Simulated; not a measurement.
# Structure of Li₂MnO₃

Li₂MnO₃ in the monoclinic space group C2/m, a = 4.858 Å, b = 8.405 Å, c = 4.923 Å and β = 109.4°. The picture shows the structure after relaxing cell and atoms with PBEsol with D3(BJ) dispersion.

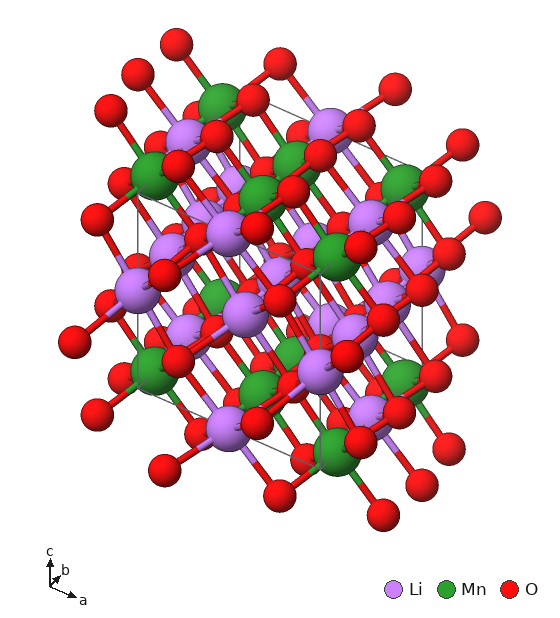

Atoms beyond the cell are drawn where they complete the neighbours of those inside.

## Questions

1. By how many O atoms is Li surrounded, and in which shape?
2. How many O atoms surround each Mn, and how are they arranged?
3. And seen from O: to which atoms is it bound?

## Answers

1. Six O, at the corners of an octahedron, 1.97–2.11 Å away.
2. Six O, at the corners of an octahedron, 1.88–1.90 Å away.
3. To four Li and two Mn.

Run time: 77 s on 8 threads of Arm Neoverse V1, shared host (cell relaxation, PBEsol+D3(BJ), spin-polarised, Li2MnO3, 12 atoms, k-mesh 6×6×6, cutoff 420 eV).
